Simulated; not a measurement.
# V_Ga-H in Ga2O3 (R-3c), charge −2

One charge state (−2) of a complex in Ga2O3 (R-3c), run in a cell of 80 host atoms with 1 Ga taken out and 1 H put in.

Main program and level: unnamed code; plane-wave PAW DFT, PBEsol; relaxation and single points of a defect supercell at fixed charge in a uniform background.

**1. Starting point**

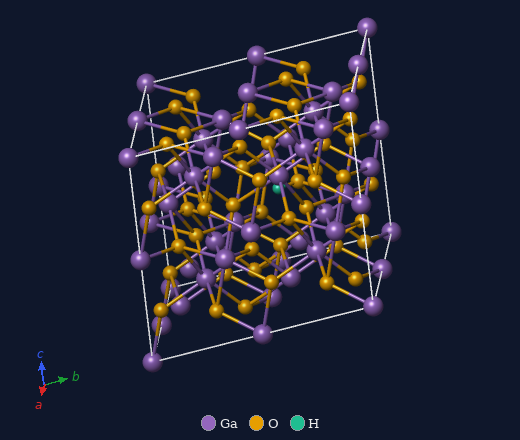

Start, viewed slightly off an axis; gallium purple, oxygen orange, hydrogen teal. Bonds to atoms that aren't drawn are left out. Some periodic images of atoms are drawn too.

The cell holds 80 atoms: 31 Ga, 48 O and 1 H. Cell: a = 10.665 Å, b = 10.665 Å, c = 10.665 Å, α = 55.9°, β = 55.9°, γ = 55.9°. It derives from Ga2O3 (space group R-3c). Nearest the centre at fractional (0.572, 0.572, 0.572): H80 at 0.93 Å, O57 at 1.93 Å, O35 at 1.93 Å, O66 at 1.93 Å, O68 at 2.08 Å, O39 at 2.08 Å, O60 at 2.08 Å, Ga73 at 2.84 Å. The cell carries charge −2.

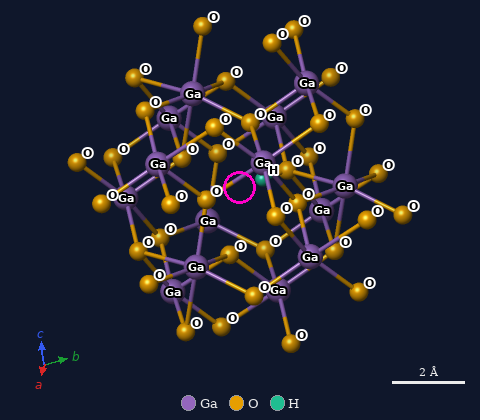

The atoms within 5 Å of the centre. A ring marks the centre wherever it is empty.

As a file:

```xyz
80
Lattice="5.0010 2.8873 8.9658 -5.0010 2.8873 8.9658 0.0000 -5.7747 8.9658" Properties=species:S:1:pos:R:3 pbc="T T T"
Ga    0.0000    0.0000   11.5084
Ga    0.0000    0.0000    8.6647
Ga    0.0000    0.0000    1.9403
Ga    0.0000    0.0000    4.7840
O     0.7571    1.5760    5.6036
O     0.9863   -1.4437    5.6036
O    -1.7434   -0.1323    5.6036
O    -0.7571   -1.5760    7.8451
O     1.7434    0.1323    7.8451
O    -0.9863    1.4437    7.8451
Ga    0.0000   -2.8873   15.9913
Ga    0.0000   -2.8873   13.1476
Ga    0.0000   -2.8873    6.4232
Ga    0.0000   -2.8873    9.2670
O     0.7571   -1.3114   10.0866
O     0.9863   -4.3310   10.0866
O    -1.7434   -3.0197   10.0866
O    -0.7571   -4.4633   12.3280
O     1.7434   -2.7550   12.3280
O    -0.9863   -1.4437   12.3280
Ga   -2.5005    1.4437   15.9913
Ga   -2.5005    1.4437   13.1476
Ga   -2.5005    1.4437    6.4232
Ga   -2.5005    1.4437    9.2670
O    -1.7434    3.0197   10.0866
O    -1.5142    0.0000   10.0866
O    -4.2439    1.3114   10.0866
O    -3.2576   -0.1323   12.3280
O    -0.7571    1.5760   12.3280
O    -3.4868    2.8873   12.3280
Ga   -2.5005   -1.4437   20.4742
Ga   -2.5005   -1.4437   17.6305
Ga   -2.5005   -1.4437   10.9061
Ga   -2.5005   -1.4437   13.7499
O    -1.7434    0.1323   14.5695
O    -1.5142   -2.8873   14.5695
O    -4.2439   -1.5760   14.5695
O    -3.2576   -3.0197   16.8109
O    -0.7571   -1.3114   16.8109
O    -3.4868    0.0000   16.8109
Ga    2.5005    1.4437   15.9913
Ga    2.5005    1.4437   13.1476
Ga    2.5005    1.4437    6.4232
Ga    2.5005    1.4437    9.2670
O     3.2576    3.0197   10.0866
O     3.4868    0.0000   10.0866
O     0.7571    1.3114   10.0866
O     1.7434   -0.1323   12.3280
O     4.2439    1.5760   12.3280
O     1.5142    2.8873   12.3280
Ga    2.5005   -1.4437   20.4742
Ga    2.5005   -1.4437   17.6305
Ga    2.5005   -1.4437   10.9061
Ga    2.5005   -1.4437   13.7499
O     3.2576    0.1323   14.5695
O     3.4868   -2.8873   14.5695
O     0.7571   -1.5760   14.5695
O     1.7434   -3.0197   16.8109
O     4.2439   -1.3114   16.8109
O     1.5142    0.0000   16.8109
Ga    0.0000    2.8873   20.4742
Ga    0.0000    2.8873   17.6305
Ga    0.0000    2.8873   10.9061
Ga    0.0000    2.8873   13.7499
O     0.7571    4.4633   14.5695
O     0.9863    1.4437   14.5695
O    -1.7434    2.7550   14.5695
O    -0.7571    1.3114   16.8109
O     1.7434    3.0197   16.8109
O    -0.9863    4.3310   16.8109
Ga    0.0000    0.0000   24.9572
Ga    0.0000    0.0000   22.1134
Ga    0.0000    0.0000   18.2328
O     0.7571    1.5760   19.0524
O     0.9863   -1.4437   19.0524
O    -1.7434   -0.1323   19.0524
O    -0.7571   -1.5760   21.2938
O     1.7434    0.1323   21.2938
O    -0.9863    1.4437   21.2938
H    -0.8395    0.0629   14.9952
```

The host's dielectric constants go in as inputs: (4.48, 4.48, 4.34) for the electrons alone, (13.08, 13.08, 18.82) with the ions, from a response run on this crystal (DFPT, PBEsol) at that run's own cell.

The cell's shortest repeat is 10.0 Å.

**2. Geometry, PBEsol**

Each atom starts 0.05 Å or so off its site in a random direction. Forces are taken at one point at (¼, ¼, ¼). The cell holds 2 electrons more than the neutral one, with a uniform background that keeps it neutral on the whole.

qm2.relax/input.yaml reads:

```yaml
crystal:
  lattice:
    - [2.50051634, 1.4436738, 4.48291352]
    - [-2.50051634, 1.4436738, 4.48291352]
    - [0.0, -2.88734754, 4.48291354]
  atoms:
    - { symbol: Ga, position: [0.85572467, 0.85572467, 0.85572467] }
    - { symbol: Ga, position: [0.64427533, 0.64427533, 0.64427533] }
    - { symbol: Ga, position: [0.14427533, 0.14427533, 0.14427533] }
    - { symbol: Ga, position: [0.35572467, 0.35572467, 0.35572467] }
    - { symbol: O, position: [0.75, 0.4472156, 0.0527844] }
    - { symbol: O, position: [0.4472156, 0.0527844, 0.75] }
    - { symbol: O, position: [0.0527844, 0.75, 0.4472156] }
    - { symbol: O, position: [0.25, 0.5527844, 0.9472156] }
    - { symbol: O, position: [0.9472156, 0.25, 0.5527844] }
    - { symbol: O, position: [0.5527844, 0.9472156, 0.25] }
  supercell: [2, 2, 2]
  defects:
    - { vacancy: 72 }
    - { interstitial: { symbol: H, position: [0.477196, 0.645057, 0.550226] } }
total_charge: -2
basis:
  ecutwfc: 420
  xc_grid: 2
hamiltonian:
  xc: pbesol
  pseudopotentials: { kind: paw, paw: { folder: soft_1 }, xc_functional: pbe }
kpoints:
  mp_grid: { grid: [1, 1, 1], shift: [0.25, 0.25, 0.25] }
scf:
  occupations: { method: fixed }
  max_iter: 80
output:
  forces: true
  charged_corrections:
    epsilon: [4.48, 4.48, 4.34]
    static_epsilon: [13.08, 13.08, 18.82]
    defect_position: [0.572138, 0.572138, 0.572138]
relax:
  f_tol: 0.02
  max_steps: 80
  random_displacement: { amplitude: 0.05, seed: 120 }
checkpoint:
  write: "../qm2.relax.run"
  compress: false
  write_wavefunctions: true
  write_every: 100000
```

Command:

```sh
$ dft run input.yaml --threads 4 --pin off --max-ram 15073MiB --backend cpu --events-out ev --progress --plain --runs-dir out
```

Numbers of over 12 decimals in the logs are rounded to 6 here.

The log of the run:

```text
[... repeated set-up lines and file paths are left out, and long positions are rounded to six places ...]
Engine: dft, aarch64-unknown-linux-gnu
Pseudopotentials: kind: paw
Pseudopotential: Ga, paw, valence charge 13, recommended cutoff 420 eV (normal), soft_1/Ga.paw
Pseudopotential: O, paw, valence charge 6, recommended cutoff 420 eV (normal), soft_1/O.paw
Pseudopotential: H, paw, valence charge 1, recommended cutoff 420 eV (normal), soft_1/H.paw
Functional definition: PBEsol
  exchange = pbesol_x
  correlation = pbesol_c
Crystal: 80 atoms, lattice volume = 776.784 Å³
Basis set: ecut = 420 eV, 15215 PW (Γ), exchange–correlation on 144×144×144 points (8 copies of the dense FFT grid, shifted against one another)
Bands: 427, of which v1, the nominal top of the filled ones, is band 347 counted from 1 (346 counted from 0)
Symmetry: 1 space group operations
k-points: 1
Non-local potential: Ga, projectors of the file, l = 0: 2, l = 1: 2, l = 2: 3, l = 3: 1
Non-local potential: O, projectors of the file, l = 0: 2, l = 1: 2, l = 2: 1
Non-local potential: H, projectors of the file, l = 0: 2, l = 1: 1
PAW form: soft (Blöchl's): semilocal exchange-correlation on the pseudo side does not see the compensation charge
PAW frozen core: Ga, regenerated for the run's functional, and the local potential with it (the file was generated under x = pbe(κ = 0.804, μ = 0.219515), c = pbe(β = 0.066725))
PAW frozen core: O, regenerated for the run's functional, and the local potential with it (the file was generated under x = pbe(κ = 0.804, μ = 0.219515), c = pbe(β = 0.066725))
PAW one-centre angular grid: Ga, 590 points (default); XC on 64 Gauss nodes
PAW one-centre angular grid: O, 110 points (default); XC on 64 Gauss nodes
PAW one-centre angular grid: H, 110 points (default); XC on 64 Gauss nodes
Initial density: superposition of atomic densities (chi_scale 0.1, normalization cell, long waves kept (reshape's long-wave potential 0.40 eV rms))
Initial wavefunctions: pseudopotential atomic-orbital guess
Functional: x = pbesol(κ = 0.804, μ = 0.123457), c = pbesol(β = 0.046)
SCF iter   1: F=—  HF=-142990.706517 eV  |F-HF|=—  |Δ(HF+E_count)|=         —  Δρ=1.10e-1  dr2=3.97e1  ethr=3.10e-3  ⟨swp⟩=4.0  Hψ=1144  notcnv=0  defer=75
preconditioner: auto → Resta (q_TF=auto, 2.678 Å⁻¹)  ε∞=4.5  [insulator: Δε(μ)=2.030 eV  Ē_g=18.810 eV  n_scr=264 (ndim 8)  ℏωp=35.1 eV  f_vac=0.000  ε∞_Penn≈4.5]
SCF iter   2: F=—  HF=-142982.164082 eV  |F-HF|=—  |Δ(HF+E_count)|=    8.54e0  Δρ=5.19e-2  dr2=9.23e0  ethr=3.10e-3  ⟨swp⟩=2.0  Hψ=767  notcnv=0  defer=75
SCF iter   3: F=—  HF=-142979.075767 eV  |F-HF|=—  |Δ(HF+E_count)|=    3.09e0  Δρ=1.38e-2  dr2=1.04e0  ethr=1.33e-3  ⟨swp⟩=2.0  Hψ=576  notcnv=0  defer=78
SCF iter   4: F=—  HF=-142978.464757 eV  |F-HF|=—  |Δ(HF+E_count)|=   6.11e-1  Δρ=4.03e-3  dr2=1.13e-1  ethr=1.50e-4  ⟨swp⟩=2.0  Hψ=767  notcnv=0  defer=78
SCF iter   5: F=—  HF=-142978.532789 eV  |F-HF|=—  |Δ(HF+E_count)|=   6.80e-2  Δρ=2.49e-3  dr2=3.55e-2  ethr=1.64e-5  ⟨swp⟩=2.0  Hψ=698  notcnv=0  defer=78
SCF iter   6: F=—  HF=-142978.541102 eV  |F-HF|=—  |Δ(HF+E_count)|=   8.31e-3  Δρ=9.82e-4  dr2=6.36e-3  ethr=5.11e-6  ⟨swp⟩=2.0  Hψ=700  notcnv=0  defer=78
SCF iter   7: F=—  HF=-142978.539885 eV  |F-HF|=—  |Δ(HF+E_count)|=   1.22e-3  Δρ=3.77e-4  dr2=9.86e-4  ethr=9.16e-7  ⟨swp⟩=2.0  Hψ=733  notcnv=0  defer=78
SCF iter   8: F=—  HF=-142978.540127 eV  |F-HF|=—  |Δ(HF+E_count)|=   2.42e-4  Δρ=9.06e-5  dr2=5.97e-5  ethr=1.42e-7  ⟨swp⟩=2.0  Hψ=658  notcnv=0  defer=78
SCF iter   9: F=—  HF=-142978.540160 eV  |F-HF|=—  |Δ(HF+E_count)|=   3.34e-5  Δρ=6.36e-5  dr2=2.44e-5  ethr=1.44e-9  ⟨swp⟩=4.0  Hψ=1472  notcnv=0
SCF iter  10: F=-142978.540158 eV  HF=-142978.540157 eV  |F-HF|=8.46e-7  |Δ(HF+E_count)|=   2.99e-6  Δρ=1.35e-5  dr2=1.34e-6  ethr=1.44e-9  ⟨swp⟩=2.0  Hψ=1474  notcnv=0
SCF 1 converged in 10 iterations: F = -142978.540158 eV  dr2 = 1.34e-6
  greatest PAW one-centre occupation: 0.998 electrons in one spin orbital (limit 2), on the Ga atom at site 32 (counted from 0), in its partial waves of l = 2
relax step   1: F+E_penalty+E_count = -142978.54015810 eV  Δ(F+E_penalty+E_count) = +0.000e0 eV  max|allowed force component| = 3.411e0 eV/Å  Δτ_max = 0.0000 Å  (10 SCF iters, dr2 threshold 1.00e-5 eV, accepted)
[... the SCF cycles and remarks between the steps are left out from here to the last step ...]
relax step   2: F+E_penalty+E_count = -142981.03688575 eV  Δ(F+E_penalty+E_count) = -2.497e0 eV  max|allowed force component| = 2.058e0 eV/Å  Δτ_max = 0.1467 Å  (7 SCF iters, dr2 threshold 1.00e-4 eV, accepted)
relax step   3: F+E_penalty+E_count = -142981.93291333 eV  Δ(F+E_penalty+E_count) = -8.960e-1 eV  max|allowed force component| = 4.602e-1 eV/Å  Δτ_max = 0.2000 Å  (7 SCF iters, dr2 threshold 1.00e-4 eV, accepted)
relax step   4: F+E_penalty+E_count = -142981.97512533 eV  Δ(F+E_penalty+E_count) = -4.221e-2 eV  max|allowed force component| = 1.500e-1 eV/Å  Δτ_max = 0.0324 Å  (6 SCF iters, dr2 threshold 1.32e-5 eV, accepted)
relax step   5: F+E_penalty+E_count = -142981.98617377 eV  Δ(F+E_penalty+E_count) = -1.105e-2 eV  max|allowed force component| = 2.959e-2 eV/Å  Δτ_max = 0.0178 Å  (6 SCF iters, dr2 threshold 1.41e-6 eV, accepted)
SCF iter   1: F=—  HF=-142981.987699 eV  |F-HF|=—  |Δ(HF+E_count)|=         —  Δρ=5.78e-4  dr2=8.69e-4  ethr=1.41e-6  ⟨swp⟩=4.0  Hψ=954  notcnv=0  defer=78
SCF iter   2: F=—  HF=-142981.987478 eV  |F-HF|=—  |Δ(HF+E_count)|=   2.21e-4  Δρ=2.83e-4  dr2=2.02e-4  ethr=1.25e-7  ⟨swp⟩=2.0  Hψ=620  notcnv=0  defer=75
SCF iter   3: F=—  HF=-142981.987443 eV  |F-HF|=—  |Δ(HF+E_count)|=   3.49e-5  Δρ=4.50e-5  dr2=1.22e-5  ethr=2.91e-8  ⟨swp⟩=2.0  Hψ=653  notcnv=0  defer=75
SCF iter   4: F=—  HF=-142981.986649 eV  |F-HF|=—  |Δ(HF+E_count)|=   7.94e-4  Δρ=1.73e-5  dr2=2.05e-6  ethr=1.76e-9  ⟨swp⟩=2.0  Hψ=697  notcnv=0  defer=75
SCF iter   5: F=—  HF=-142981.986650 eV  |F-HF|=—  |Δ(HF+E_count)|=   5.67e-7  Δρ=8.08e-6  dr2=4.31e-7  ethr=2.95e-10  ⟨swp⟩=2.0  Hψ=656  notcnv=0  defer=75
SCF iter   6: F=-142981.986650 eV  HF=-142981.986650 eV  |F-HF|=6.32e-9  |Δ(HF+E_count)|=   1.83e-9  Δρ=2.09e-6  dr2=3.82e-8  ethr=1.44e-11  ⟨swp⟩=4.0  Hψ=1420  notcnv=0
SCF 6 converged in 6 iterations: F = -142981.986650 eV  dr2 = 3.82e-8
relax step   6: F+E_penalty+E_count = -142981.98664952 eV  Δ(F+E_penalty+E_count) = -4.758e-4 eV  max|allowed force component| = 6.833e-3 eV/Å  Δτ_max = 0.0061 Å  (6 SCF iters, accepted)
NSCF: frozen V_eff on 1 k-points
the band table was solved once a step of the walk had ended and its energy, with any forces and stress, was formed, with the checks that follow a solve (1634 applications of the Hamiltonian). They found nothing against the state; [...]
SCF converged after 6 iterations
Free energy (F): -142981.986650 eV
Harris-Foulkes:  -142981.986650 eV  (|F-HF|=6.32e-9)
Internal energy: -142981.986650 eV  (E = F + TS)
E sigma→0 (E₀):  -142981.986650 eV
Fermi energy:    9.017240 eV
--- Per-component energies (eV) ---
  E_band       = -243.950039
  E_kinetic    = 11634.339312
  E_local      = -51683.550386  (includes V_loc(G=0)·N_el)
  E_nonlocal   = -119.143025
  E_hartree    = 30638.112486
  E_xc         = -5333.665541
  E_vxc        = -6095.558810  (∫ρ·V_xc dr)
  E_paw        = -68374.085312  (= ΣΔE_a)
  E_vpaw       = -15256.291913  (= ΣTr[D̂ρ^β])
  E_aug_tail   = 0.030745  (compensation charges beyond the density's cutoff)
  E_ewald      = -59772.471101
  E_core_change = 28.446172  (= ΣΔE_core)
  E_smearing   = -0.000000  (= −TS)
  E_closure    = 0.000000  (closes the sum)
  E_deformation_potential = -36.376197  (in the stress; not in F)
  Σ components = -142981.986650   (vs F -142981.986650, Δ=0.00e0)
--- Forces (eV/Å), atoms counted from 1 ---
  atom   1  Ga     0.00170067    -0.00088257    -0.00154925
  atom   2  Ga    -0.00065105     0.00006090     0.00125170
  [... 8 atoms left out ...]
  atom  11  Ga    -0.00295735    -0.00122679    -0.00167695
  [... 23 atoms left out ...]
  atom  35  O     -0.00603159     0.00146521    -0.00409177
  [... 3 atoms left out ...]
  atom  39  O      0.00202374    -0.00500750    -0.00683178
  [... 1 atom left out ...]
  atom  41  Ga    -0.00019264     0.00209859    -0.00084883
  [... 15 atoms left out ...]
  atom  57  O      0.00209590     0.00526340     0.00457736
  [... 2 atoms left out ...]
  atom  60  O      0.00003435    -0.00113081    -0.00231885
  [... 5 atoms left out ...]
  atom  66  O      0.00143900    -0.00152509     0.00116707
  [... 1 atom left out ...]
  atom  68  O      0.00043966    -0.00095196    -0.00033307
  [... 4 atoms left out ...]
  atom  73  Ga    -0.00089139     0.00301522    -0.00009198
  [... 6 atoms left out ...]
  atom  80  H      0.00512472    -0.00157951    -0.00147695
  max |Σ_I F_I| component: 7.52e-5 eV/Å
--- Charged-cell corrections in eV (Makov–Payne, q = -2.000 e, ε = [13.080, 13.080, 18.820]) ---
  F (periodic)     = -142981.986650  (uncorrected; the corrections below are reported, never added to it)
  E_corr1          = +0.612198  (monopole, q²α_M/2ε̄L, of the cell on which ε is isotropic)
  F Makov-Payne    = -142981.374452  (F + E_corr1; no measured alignment; for a localised charge, not one spread in a band: unchecked)
  no potential alignment in this run, which stands beside a crystal: run the host's input off dft write-host-input, and read the two finished runs by dft place-levels (neither reads a slab, a wire or a sheet, whose cell leaves a vacuum)
--- Band table (eV) ---
  k-point 0: bands = ["-10.3094", "-9.9957", "-9.6628", "-9.4351", [... 419 left out ...] "20.4219", "20.4929", "20.5566", "20.6514"]
--- Relaxed structure (6 steps of the walk, 6 accepted, 0 SCFs on fresh bases) ---
  F+E_penalty+E_count = -142981.98664952 eV   max|allowed force component| = 6.833e-3 eV/Å
  atoms:
    - { symbol: Ga, position: [0.428742, 0.426324, 0.428055] }
    - { symbol: Ga, position: [0.319785, 0.322307, 0.319303] }
    [... 8 atoms left out ...]
    - { symbol: Ga, position: [0.437168, 0.435335, 0.907532] }
    [... 23 atoms left out ...]
    - { symbol: O, position: [0.374029, 0.719803, 0.529930] }
    [... 3 atoms left out ...]
    - { symbol: O, position: [0.468267, 0.631957, 0.785957] }
    [... 1 atom left out ...]
    - { symbol: Ga, position: [0.906911, 0.436503, 0.435763] }
    [... 15 atoms left out ...]
    - { symbol: O, position: [0.516911, 0.370129, 0.730269] }
    [... 2 atoms left out ...]
    - { symbol: O, position: [0.788733, 0.467798, 0.631608] }
    [... 5 atoms left out ...]
    - { symbol: O, position: [0.731066, 0.519357, 0.367475] }
    [... 1 atom left out ...]
    - { symbol: O, position: [0.632532, 0.787119, 0.466449] }
    [... 4 atoms left out ...]
    - { symbol: Ga, position: [0.670579, 0.669385, 0.669644] }
    [... 6 atoms left out ...]
    - { symbol: H, position: [0.469225, 0.618134, 0.546243] }
```

Elapsed: 2 min, on 4 threads of Arm Neoverse V1, shared host; peak memory 2.2 GiB.

Step by step:

```csv
step,energy less that of the first step (eV),largest force component (eV/Å)
1,0.0000,3.4109
2,-2.4967,2.0576
3,-3.3928,0.4602
4,-3.4350,0.1500
5,-3.4460,0.0296
6,-3.4465,0.0068
```

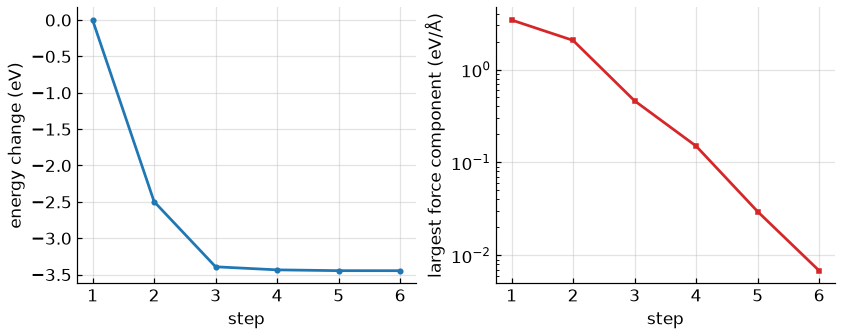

Energy and largest force along the relaxation.

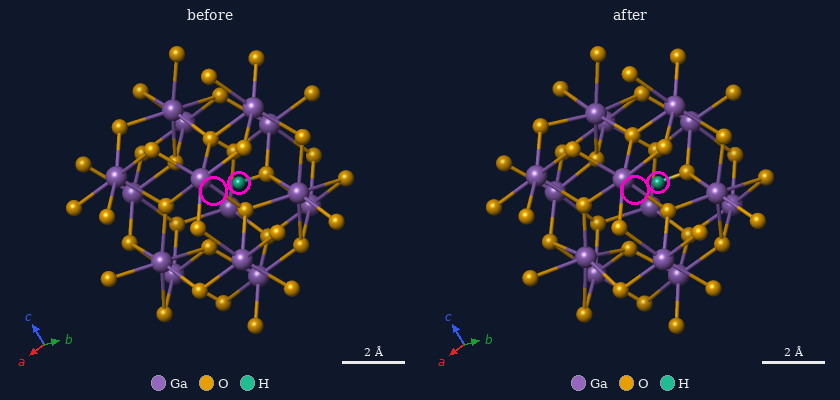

Before and after: the atoms that start within 5 Å of the centre. H80, which moves most, is ringed if it is among them. A ring with no atom in it marks the empty centre.

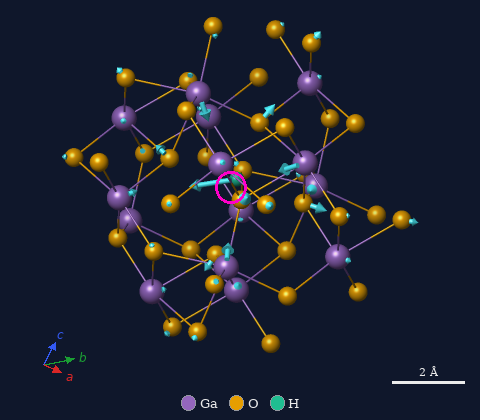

Displacements in the relaxation from the typed sites near the centre, exaggerated, the mean shift taken out; the longest in the cell stands for 0.37 Å. A ring marks the centre wherever it is empty.

The atoms that moved most (Å, from the sites as typed, ahead of the random displacement, the mean shift of all atoms taken out):

```csv
atom,dx,dy,dz,length
H80,0.086,-0.080,-0.347,0.366
Ga73,-0.003,0.000,-0.213,0.213
Ga41,-0.157,-0.083,-0.038,0.181
Ga11,0.000,0.164,-0.030,0.167
O60,0.082,-0.021,0.119,0.146
O68,-0.025,0.092,0.101,0.139
O39,-0.070,-0.053,0.102,0.135
O57,-0.032,-0.082,-0.067,0.111
```

The largest force component ends at 0.0068 eV/Å, within the tolerance of 0.02 eV/Å. The energy fell by 3.45 eV, counted from the randomly displaced start.

Neighbours of the ideal centre at the end:

```csv
atom,distance (Å)
H80,1.052
O35,1.921
O57,2.018
O66,2.029
O39,2.200
O68,2.211
O60,2.224
Ga73,2.629
```

Neighbours of the added atoms: H80: O35 0.99, O57 2.21, O66 2.35 Å.

(Continued in part 2 of 2.)

[Logs are printed without paths, hosts, clocks, repeated set-up lines and the standing remarks that a program may print on its own settings, such as how far it seeks lower states.]

[Hosts, paths, dates, database ids (printed as entryN), source tags and the programs' standing remarks are cut or masked in the printed files.]

[A defect's name tells the site on which it was built; relaxed atoms can leave that site.]

[For some hosts the program warned that the k-mesh of the response run may be too coarse for force constants and the static dielectric constant; such warnings are not shown here.]
